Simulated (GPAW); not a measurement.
## Nd2O3: which magnetic order is lowest

Wanted: the moments of Nd2O3 and the energy of each order that was tried.

Main program and level: GPAW 26.7.0; PBE with U = 6 eV on Nd f; plane waves with GPAW's PAW setups, scalar-relativistic.

### Step 1. The starting structure

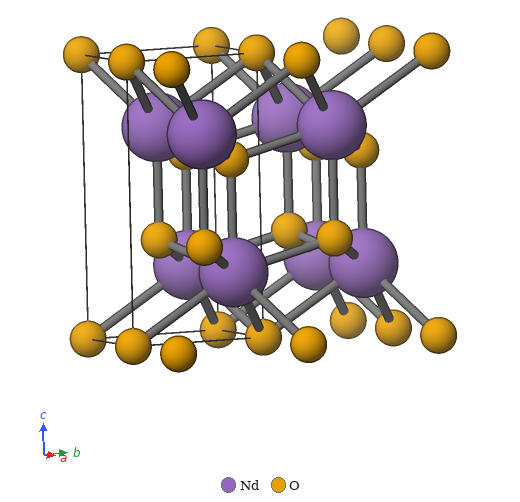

The cell as given, slightly off an axis (neodymium purple, oxygen orange). 2×2×1 cells are drawn. Bonds to atoms that aren't drawn are left out. Some periodic images of atoms are drawn too.

The cell comes from a database of computed structures and need not be the stable phase.

### Step 2. Run 1 (ferro ++)

The parallel start comes first: it fits the smallest cell, keeps the most symmetry and shows whether parallel moments form. A Hubbard U of customary size acts on the open shell; it was not fitted to this crystal.

Input file order1.py:

```python
import json
import numpy as np
from ase import Atoms
from ase.parallel import paropen, parprint
from gpaw import GPAW

atoms = Atoms(['Nd', 'Nd', 'O', 'O', 'O'],
    cell=[[3.84716233, 0.0, 0.0],
         [-1.92358116, 3.33174031, 0.0],
         [0.0, 0.0, 6.02041543]],
    scaled_positions=[[0.66666667, 0.33333333, 0.75213994],
         [0.33333333, 0.66666667, 0.24786006],
         [0.66666667, 0.33333333, 0.35483716],
         [0.33333333, 0.66666667, 0.64516284],
         [0.0, 0.0, 0.0]],
    pbc=True,
    magmoms=[3.0, 3.0, 0.0, 0.0, 0.0])
atoms.calc = GPAW(mode={'name': 'pw', 'ecut': 700},
    xc='PBE',
    kpts={'size': (8, 8, 6), 'gamma': True},
    occupations={'name': 'fermi-dirac', 'width': 0.1},
    convergence={'density': 1e-05, 'energy': 1e-05},
    maxiter=200,
    setups={'Nd': ':f,6.0'},
    symmetry={'tolerance': 1e-4},
    txt='order1.txt')
e = atoms.get_potential_energy(force_consistent=True)
res = {'free_energy': e, 'energy_sigma0': atoms.get_potential_energy(), 'fermi_energy': atoms.calc.get_fermi_level()}
res['moments'] = atoms.get_magnetic_moments().tolist()
res['total'] = atoms.get_magnetic_moment()
parprint('site moments (muB):', np.round(res['moments'], 3))
parprint(f"total moment: {res['total']:.3f} muB")
parprint(f'free energy: {e:.6f} eV')
atoms.calc.write('order1.gpw')
with paropen('results.json', 'w') as f:
    json.dump(res, f)
```

On the command line:

```
$ OMP_NUM_THREADS=1 mpirun -n 4 gpaw python order1.py > order1.log
```

Numbers of over 12 decimals in the logs are rounded to 6 here.

Output:

```text
site moments (muB): [ 2.934  2.934 -0.023 -0.023 -0.023]
total moment: 6.000 muB
free energy: -41.637601 eV

--- order1.txt ---
Input parameters:
  mode=PW(ecut=700),
  convergence={'density': 1e-05, 'energy': 1e-05},
  kpts=MonkhorstPack(size=(8, 8, 6), gamma=True),
  maxiter=200,
  occupations=Occupations(name='fermi-dirac', width=0.1),
  setups={'Nd': ':f,6.0'},
  symmetry=Symmetry(tolerance=0.0001),
  xc=XC(name='PBE')

Diagonalizing LCAO Hamiltonian
Converting LCAO to pw mode

         O   Nd

         Nd  O

       O

Atoms  # Å, Bohr magnetons
|   | symbol |         x |        y |        z |    initial magnetic moments |
|---|--------|-----------|----------|----------|-----------------------------|
| 0 |     Nd |  1.923581 | 1.110580 | 4.528195 | ( 0.0000,  0.0000,  3.0000) |
| 1 |     Nd | -0.000000 | 2.221160 | 1.492221 | ( 0.0000,  0.0000,  3.0000) |
| 2 |      O |  1.923581 | 1.110580 | 2.136267 | ( 0.0000,  0.0000,  0.0000) |
| 3 |      O | -0.000000 | 2.221160 | 3.884148 | ( 0.0000,  0.0000,  0.0000) |
| 4 |      O |  0.000000 | 0.000000 | 0.000000 | ( 0.0000,  0.0000,  0.0000) |

Unit cell  # Å
| periodic |         x |        y |        z |  lengths |     angles |
|----------|-----------|----------|----------|----------|------------|
|      yes |  3.847162 | 0.000000 | 0.000000 | 3.847162 |  90.000000 |
|      yes | -1.923581 | 3.331740 | 0.000000 | 3.847162 |  90.000000 |
|      yes |  0.000000 | 0.000000 | 6.020415 | 6.020415 | 120.000000 |

Number of symmetries: 12

BZ-sampling:
  Number of BZ points: 384
  Number of IBZ points: 50

  Monkhorst-Pack size: [8, 8, 6]
  Monkhorst-Pack shift: [0.0625, 0.0625, 0.083333]

K-points  # in reciprocal-cell coordinates
|     |                                coordinates |     weight |
|-----|--------------------------------------------|------------|
|   0 | (  0.00000000,   0.00000000,   0.00000000) | 0.00260417 |
|   1 | (  0.00000000,   0.00000000,   0.16666667) | 0.00520833 |
|   2 | (  0.00000000,   0.00000000,   0.33333333) | 0.00520833 |
|   3 | (  0.00000000,   0.00000000,   0.50000000) | 0.00260417 |
|   4 | (  0.12500000,   0.00000000,  -0.33333333) | 0.01562500 |
|   5 | (  0.12500000,   0.00000000,  -0.16666667) | 0.01562500 |
|   6 | (  0.12500000,   0.00000000,   0.00000000) | 0.01562500 |
|   7 | (  0.12500000,   0.00000000,   0.16666667) | 0.01562500 |
|   8 | (  0.12500000,   0.00000000,   0.33333333) | 0.01562500 |
|   9 | (  0.12500000,   0.00000000,   0.50000000) | 0.01562500 |
| ... |                                            |            |
|  49 | (  0.50000000,   0.50000000,   0.50000000) | 0.00781250 |

Plane wave coefficients: 3272
Cutoff: 700.0 eV

Spin-components: 2 (collinear spins)
Bands:           36
Projectors:      31
Spin-degeneracy: 1
Datatype:        complex128

Parallelization:
  kpt:    4
  domain: 1
  band:   1

Density:
  Valence electrons: 46.0
  Components: 2
  Grid points: [24 24 40]
  Charge: 0.0  # |e|

Potential:
  Grid points: [24 24 40]

species:
  Nd:
    name:    Neodymium
    Z:       60.0
    valence: 14
    core:    46
    charge:  0.0  # [|e|]
    Hubbard: {U: 6.0,  # eV
              l: 3,
              scale: True}
    compensation charges:
      type: gauss
      rc: 0.35  # [Å]
      lmax: 2
    cutoffs:
      filter: 1.17  # [Å]
      core: 2.04  # [Å]
    projectors
    | kind |    occ | energy [eV] | rcut [Å] |
    |------|--------|-------------|----------|
    |   5s |  2.000 |     -40.464 |    1.164 |
    |   6s |  2.000 |      -3.502 |    1.164 |
    |   5p |  6.000 |     -22.090 |    1.164 |
    |   6p |  0.000 |      -1.232 |    1.164 |
    |   5d |  0.000 |      -1.918 |    1.164 |
    |   4f |  4.000 |      -1.747 |    1.164 |
    |    d |        |      25.294 |    1.164 |
    |    f |        |      25.464 |    1.164 |

    Using partial waves for Nd as LCAO basis

  O:
    name:    Oxygen
    Z:       8.0
    valence: 6
    core:    2
    charge:  0.0  # [|e|]
    compensation charges:
      type: gauss
      rc: 0.21  # [Å]
      lmax: 2
    cutoffs:
      filter: 1.17  # [Å]
      core: 0.83  # [Å]
    projectors
    | kind |    occ | energy [eV] | rcut [Å] |
    |------|--------|-------------|----------|
    |   2s |  2.000 |     -23.961 |    0.688 |
    |   2p |  4.000 |      -9.029 |    0.598 |
    |    s |        |       3.251 |    0.688 |
    |    p |        |      18.182 |    0.598 |
    |    d |        |       0.000 |    0.619 |

    Using partial waves for O as LCAO basis

Reference energy: -529884.345956  # eV

eigensolver:
  PPCG
  Converge bands: occupied
  niter=2

density mixing:
  MSR1-Mixer
  Pratt-step length: 0.05
  Maximum mixing coefficient: 0.75
  Old densities: 10
  SVD Regularization: 0.005
  Good broyden scale: 1.0
  Trust region scale: 1.0
  Backstep threshold: 4.0
  History deletion threshold: 6.0
  Fourier metric: weight=20.0, sigma=0.015

occupation numbers:
  Fermi-Dirac:
    width: 0.1000  # eV

poisson solver:
  ecut: 5600.0  # eV

xc functional:
  name: PBE with 2 nearest neighbor stencil

convergence criteria:
- Maximum integral of absolute [dens]ity change: 1e-05 electrons / valence electron
- Maximum [total energy] change in last 3 cyles: 1e-05 eV / valence electron
- Maximum integral of absolute [eigenst]ate change: 4e-08 eV^2 / valence electron
maximum number of iterations: 200

SCF iterations
|iter     |      energy | eigst |  dens |  magmom |
|---------|-------------|-------|-------|---------|
|iter:   1|       0s |  -53.646151 | +0.70 |       |  +6.0087|
|iter:   2|      10s |  -39.168559 | -0.34 | -0.43 |  +5.7633|
|iter:   3|      19s |  -32.601865 | -0.14 | -0.74 |  +5.7287|
|iter:   4|      28s |  -32.339806 | -0.34 | -1.05 |  +5.8057|
|iter:   5|      37s |  -34.198550 | -1.02 | -1.18 |  +5.8567|
|iter:   6|      47s |  -38.678131 | -1.18 | -1.25 |  +5.8952|
|iter:   7|      56s |  -41.196727 | -1.10 | -1.48 |  +5.9389|
|iter:   8|      65s |  -41.214023 | -1.75 | -1.91 |  +5.9489|
|iter:   9|      74s |  -41.336384 | -2.77 | -2.10 |  +5.9492|
|iter:  10|      83s |  -41.456893 | -3.12 | -2.22 |  +5.9544|
[... 18 iterations left out ...]
|iter:  29|     256s |  -41.637417 | -3.72 | -3.24 |  +6.0000|
|iter:  30|     265s |  -41.637314 | -5.00 | -4.06 |  +5.9999|
|iter:  31|     274s |  -41.637452c| -4.09 | -3.76 |  +5.9999|
|iter:  32|     283s |  -41.637583c| -5.04 | -4.03 |  +6.0000|
|iter:  33|     292s |  -41.637587c| -6.02 | -4.68 |  +6.0000|
|iter:  34|     301s |  -41.637592c| -6.54 | -4.75 |  +6.0000|
|iter:  35|     310s |  -41.637597c| -6.63 | -5.19c|  +6.0000|
|iter:  36|     320s |  -41.637600c| -6.46 | -5.47c|  +6.0000|
|iter:  37|     329s |  -41.637601c| -6.74 | -5.68c|  +6.0000|
|iter:  38|     336s |  -41.637601c| -7.60c| -5.94c|  +6.0000|

Converged in 38 steps
Energy contributions relative to reference atoms: (reference = -529884.345956)

Energy contributions:
  Kinetic:         -71.858812
  Coulomb:          50.079760
  Zero:              5.242093
  External:          0.000000
  Xc:              -25.100641
  Entropy:          -0.000000
  Spinorbit:         0.000000
  ----------------------------
  Free energy:     -41.637601
  Extrapolated:    -41.637601

dipole moment: (-5.406418, -9.364191, -16.920983)  # |e|*Ang

Total magnetic moment: (0.000000, 0.000000, 6.000000)

Local magnetic moments
|        x |        y |         z |
|----------|----------|-----------|
| 0.000000 | 0.000000 |  2.933865 |  # Nd   0
| 0.000000 | 0.000000 |  2.933865 |  # Nd   1
| 0.000000 | 0.000000 | -0.022937 |  # O    2
| 0.000000 | 0.000000 | -0.022937 |  # O    3
| 0.000000 | 0.000000 | -0.022705 |  # O    4

Fermi level: 9.892
Eigenvalues  # (at kpt = [0.000, 0.000, 0.000])
| band index |      eig [eV] | occ [0-1] |      eig [eV] | occ [0-1] |
|------------|---------------|-----------|---------------|-----------|
|          0 |       -27.590 |     1.000 |       -26.224 |     1.000 |
|        ... |               |           |               |           |
|         15 |         5.395 |     1.000 |         5.613 |     1.000 |
|         16 |         5.508 |     1.000 |         6.099 |     1.000 |
|         17 |         5.906 |     1.000 |         7.551 |     1.000 |
|         18 |         5.906 |     1.000 |         7.551 |     1.000 |
|         19 |         5.941 |     1.000 |         7.868 |     1.000 |
|         20 |         6.227 |     1.000 |        12.642 |     0.000 |
|         21 |         6.228 |     1.000 |        13.080 |     0.000 |
|         22 |         6.315 |     1.000 |        13.175 |     0.000 |
|         23 |         8.006 |     1.000 |        13.175 |     0.000 |
|         24 |         8.006 |     1.000 |        14.011 |     0.000 |
|         25 |         8.274 |     1.000 |        14.117 |     0.000 |
|         26 |        12.223 |     0.000 |        14.117 |     0.000 |
|         27 |        12.223 |     0.000 |        14.169 |     0.000 |
|         28 |        12.300 |     0.000 |        14.247 |     0.000 |
|         29 |        12.314 |     0.000 |        14.264 |     0.000 |
|         30 |        12.390 |     0.000 |        14.329 |     0.000 |
|        ... |               |           |               |           |
|         35 |        12.858 |     0.000 |        15.910 |     0.000 |

Gap: 3.348 eV
Transition (v -> c):
  (s=0, k=0, n=25, [0.00, 0.00, 0.00]) -> (s=0, k=46, n=26, [0.50, 0.50, 0.00])
Direct/indirect transitions are different
Direct gap: 3.924 eV
Transition at: (s=0, k=32, n=25, [0.38, 0.38, 0.00])
```

It took 6 min on 4 MPI ranks of Arm Neoverse N1, shared host; peak memory 1.2 GiB; 24 min of CPU time.

Spin moment in the augmentation sphere by atom:

```
atom  spin moment in the augmentation sphere (μB)
 Nd1                                         2.93
 Nd2                                         2.93
  O3                                        -0.02
  O4                                        -0.02
  O5                                        -0.02
```

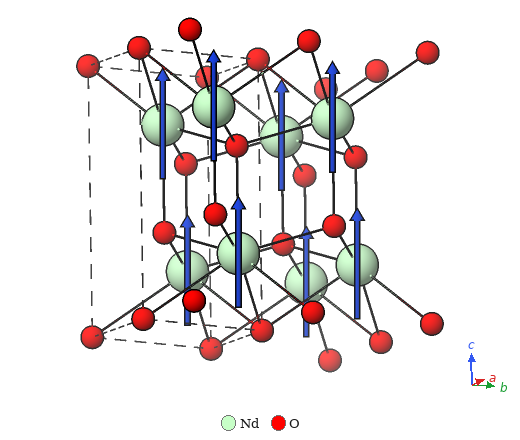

Spin moment in the augmentation sphere as arrows, the longest 2.93 μB. Up and down stand for the sign. Arrows give size and sign along the axis of quantisation, drawn up and down the page. Bonds to atoms that aren't drawn are left out. 2×2×1 cells are drawn. Some periodic images of atoms are drawn too.

This step gave:

```yaml
magnetization: 6 μB
final_state: ferromagnetic
```

After 38 cycles the largest moment stands at 2.93 μB.

### Step 3. Run 2 (antiferro +-)

Reversing part of the moments tests the sign of the couplings between them.

order2.py is the script of step 2 with these lines changed:

```diff
@@ -16,3 +16,3 @@
     pbc=True,
-    magmoms=[3.0, 3.0, 0.0, 0.0, 0.0])
+    magmoms=[3.0, -3.0, 0.0, 0.0, 0.0])
 atoms.calc = GPAW(mode={'name': 'pw', 'ecut': 700},
@@ -25,3 +25,3 @@
     symmetry={'tolerance': 1e-4},
-    txt='order1.txt')
+    txt='order2.txt')
 e = atoms.get_potential_energy(force_consistent=True)
@@ -33,3 +33,3 @@
 parprint(f'free energy: {e:.6f} eV')
-atoms.calc.write('order1.gpw')
+atoms.calc.write('order2.gpw')
 with paropen('results.json', 'w') as f:
```

On the command line:

```
$ OMP_NUM_THREADS=1 mpirun -n 4 gpaw python order2.py > order2.log
```

Output:

```text
site moments (muB): [ 2.933 -2.933  0.015 -0.015 -0.   ]
total moment: 0.000 muB
free energy: -41.638353 eV

--- order2.txt ---
Input parameters:
  mode=PW(ecut=700),
  convergence={'density': 1e-05, 'energy': 1e-05},
  kpts=MonkhorstPack(size=(8, 8, 6), gamma=True),
  maxiter=200,
  occupations=Occupations(name='fermi-dirac', width=0.1),
  setups={'Nd': ':f,6.0'},
  symmetry=Symmetry(tolerance=0.0001),
  xc=XC(name='PBE')

Diagonalizing LCAO Hamiltonian
Converting LCAO to pw mode

         O   Nd

         Nd  O

       O

Atoms  # Å, Bohr magnetons
|   | symbol |         x |        y |        z |    initial magnetic moments |
|---|--------|-----------|----------|----------|-----------------------------|
| 0 |     Nd |  1.923581 | 1.110580 | 4.528195 | ( 0.0000,  0.0000,  3.0000) |
| 1 |     Nd | -0.000000 | 2.221160 | 1.492221 | ( 0.0000,  0.0000, -3.0000) |
| 2 |      O |  1.923581 | 1.110580 | 2.136267 | ( 0.0000,  0.0000,  0.0000) |
| 3 |      O | -0.000000 | 2.221160 | 3.884148 | ( 0.0000,  0.0000,  0.0000) |
| 4 |      O |  0.000000 | 0.000000 | 0.000000 | ( 0.0000,  0.0000,  0.0000) |

Unit cell  # Å
| periodic |         x |        y |        z |  lengths |     angles |
|----------|-----------|----------|----------|----------|------------|
|      yes |  3.847162 | 0.000000 | 0.000000 | 3.847162 |  90.000000 |
|      yes | -1.923581 | 3.331740 | 0.000000 | 3.847162 |  90.000000 |
|      yes |  0.000000 | 0.000000 | 6.020415 | 6.020415 | 120.000000 |

Number of symmetries: 6

BZ-sampling:
  Number of BZ points: 384
  Number of IBZ points: 50

  Monkhorst-Pack size: [8, 8, 6]
  Monkhorst-Pack shift: [0.0625, 0.0625, 0.083333]

Plane wave coefficients: 3272
Cutoff: 700.0 eV

Spin-components: 2 (collinear spins)
Bands:           32
Projectors:      31
Spin-degeneracy: 1
Datatype:        complex128

Parallelization:
  kpt:    4
  domain: 1
  band:   1

Density:
  Valence electrons: 46.0
  Components: 2
  Grid points: [24 24 40]
  Charge: 0.0  # |e|

Potential:
  Grid points: [24 24 40]

[... setups left out ...]
Reference energy: -529884.345956  # eV

eigensolver:
  PPCG
  Converge bands: occupied
  niter=2

density mixing:
  MSR1-Mixer
  Pratt-step length: 0.05
  Maximum mixing coefficient: 0.75
  Old densities: 10
  SVD Regularization: 0.005
  Good broyden scale: 1.0
  Trust region scale: 1.0
  Backstep threshold: 4.0
  History deletion threshold: 6.0
  Fourier metric: weight=20.0, sigma=0.015

occupation numbers:
  Fermi-Dirac:
    width: 0.1000  # eV

poisson solver:
  ecut: 5600.0  # eV

xc functional:
  name: PBE with 2 nearest neighbor stencil

convergence criteria:
- Maximum integral of absolute [dens]ity change: 1e-05 electrons / valence electron
- Maximum [total energy] change in last 3 cyles: 1e-05 eV / valence electron
- Maximum integral of absolute [eigenst]ate change: 4e-08 eV^2 / valence electron
maximum number of iterations: 200

SCF iterations
|iter     |      energy | eigst |  dens |  magmom |
|---------|-------------|-------|-------|---------|
|iter:   1|       0s |  -53.659107 | +0.74 |       |  +0.0000|
|iter:   2|       8s |  -39.155691 | -0.25 | -0.43 |  +0.0000|
|iter:   3|      17s |  -32.749989 | -0.04 | -0.76 |  +0.0000|
|iter:   4|      26s |  -32.508917 | -0.30 | -1.04 |  -0.0000|
|iter:   5|      34s |  -35.416103 | -0.94 | -1.18 |  +0.0000|
|iter:   6|      43s |  -39.800547 | -1.14 | -1.25 |  +0.0000|
|iter:   7|      51s |  -41.332367 | -1.63 | -1.57 |  +0.0000|
|iter:   8|      59s |  -41.509311 | -2.80 | -1.96 |  +0.0000|
|iter:   9|      67s |  -41.573655 | -2.91 | -2.15 |  -0.0000|
|iter:  10|      75s |  -41.578377 | -3.32 | -2.33 |  -0.0000|
[... 14 iterations left out ...]
|iter:  25|     197s |  -41.636632 | -3.77 | -3.90 |  -0.0000|
|iter:  26|     206s |  -41.637509 | -4.04 | -4.01 |  -0.0000|
|iter:  27|     214s |  -41.638124 | -3.88 | -3.93 |  +0.0000|
|iter:  28|     223s |  -41.638339 | -4.55 | -4.04 |  -0.0000|
|iter:  29|     232s |  -41.638319c| -5.09 | -4.56 |  -0.0000|
|iter:  30|     241s |  -41.638346c| -5.10 | -4.20 |  -0.0000|
|iter:  31|     250s |  -41.638352c| -5.58 | -5.05c|  -0.0000|
|iter:  32|     258s |  -41.638353c| -6.51 | -5.05c|  -0.0000|
|iter:  33|     266s |  -41.638353c| -6.95 | -5.06c|  +0.0000|
|iter:  34|     274s |  -41.638353c| -7.70c| -5.36c|  +0.0000|

Converged in 34 steps
Energy contributions relative to reference atoms: (reference = -529884.345956)

Energy contributions:
  Kinetic:         -71.887490
  Coulomb:          50.103653
  Zero:              5.242105
  External:          0.000000
  Xc:              -25.096622
  Entropy:          -0.000000
  Spinorbit:         0.000000
  ----------------------------
  Free energy:     -41.638353
  Extrapolated:    -41.638353

dipole moment: (-5.406429, -9.364210, -16.921017)  # |e|*Ang

Total magnetic moment: (0.000000, 0.000000, 0.000000)

Local magnetic moments
|        x |        y |         z |
|----------|----------|-----------|
| 0.000000 | 0.000000 |  2.932935 |  # Nd   0
| 0.000000 | 0.000000 | -2.932935 |  # Nd   1
| 0.000000 | 0.000000 |  0.014740 |  # O    2
| 0.000000 | 0.000000 | -0.014740 |  # O    3
| 0.000000 | 0.000000 | -0.000000 |  # O    4

Fermi level: 9.907
Eigenvalues  # (at kpt = [0.000, 0.000, 0.000])
| band index |      eig [eV] | occ [0-1] |      eig [eV] | occ [0-1] |
|------------|---------------|-----------|---------------|-----------|
|          0 |       -27.531 |     1.000 |       -27.531 |     1.000 |
|        ... |               |           |               |           |
|         15 |         5.512 |     1.000 |         5.512 |     1.000 |
|         16 |         5.650 |     1.000 |         5.650 |     1.000 |
|         17 |         6.056 |     1.000 |         6.056 |     1.000 |
|         18 |         6.057 |     1.000 |         6.057 |     1.000 |
|         19 |         6.265 |     1.000 |         6.265 |     1.000 |
|         20 |         7.791 |     1.000 |         7.791 |     1.000 |
|         21 |         7.792 |     1.000 |         7.792 |     1.000 |
|         22 |         8.075 |     1.000 |         8.075 |     1.000 |
|         23 |        12.304 |     0.000 |        12.304 |     0.000 |
|         24 |        12.304 |     0.000 |        12.304 |     0.000 |
|         25 |        12.306 |     0.000 |        12.306 |     0.000 |
|         26 |        12.527 |     0.000 |        12.527 |     0.000 |
|         27 |        12.695 |     0.000 |        12.695 |     0.000 |
|         28 |        12.956 |     0.000 |        12.956 |     0.000 |
|         29 |        12.956 |     0.000 |        12.956 |     0.000 |
|         30 |        13.392 |     0.000 |        13.392 |     0.000 |
|         31 |        14.109 |     0.000 |        14.109 |     0.000 |

Gap: 3.745 eV
Transition (v -> c):
  (s=0, k=0, n=22, [0.00, 0.00, 0.00]) -> (s=1, k=46, n=23, [0.50, 0.50, 0.00])
Direct/indirect transitions are different
Direct gap: 4.193 eV
Transition at: (s=1, k=32, n=22, [0.38, 0.38, 0.00])
```

Run time: 5 min. Hardware: 4 MPI ranks; peak memory 1.1 GiB; 20 min of CPU time.

Spin moment in the augmentation sphere by atom:

```
atom  spin moment in the augmentation sphere (μB)
 Nd1                                         2.93
 Nd2                                        -2.93
  O3                                         0.01
  O4                                        -0.01
  O5                                         0.00
```

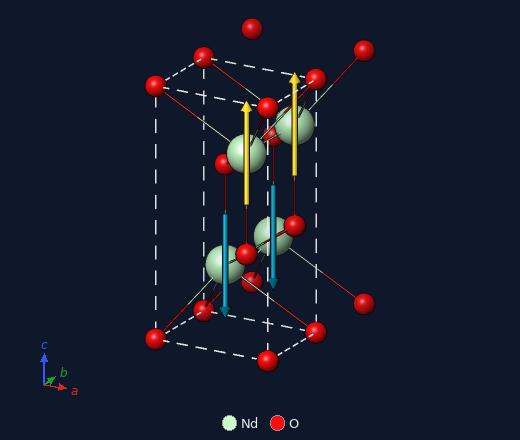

Spin moment in the augmentation sphere as arrows, the longest 2.93 μB. Up and down stand for the sign. Arrows give size and sign along the axis of quantisation, drawn up and down the page. The two directions have two colours. Bonds to atoms that aren't drawn are left out. 1×2×1 cells are drawn. Some periodic images of atoms are drawn too.

This step gave:

* magnetization: 0 μB
* final state: antiferromagnetic

It lies 0.376 meV a seeded atom under the first start, and its largest moment is 2.93 μB against 2.93 μB.

(Continued in part 2 of 2.)

[Logs and program files are shortened in this print: banners, set-up blocks, solver, clock and traceback lines can be left out without a mark of their own.]

[Logs are printed without paths, hosts, clocks, repeated set-up lines and the standing remarks that a program may print on its own settings, such as how far it seeks lower states.]

[Hosts, paths, dates, database ids (printed as entryN), source tags and the programs' standing remarks are cut or masked in the printed files.]

[Where a cell is said to come from a database of computed structures, the database is the Materials Project.]
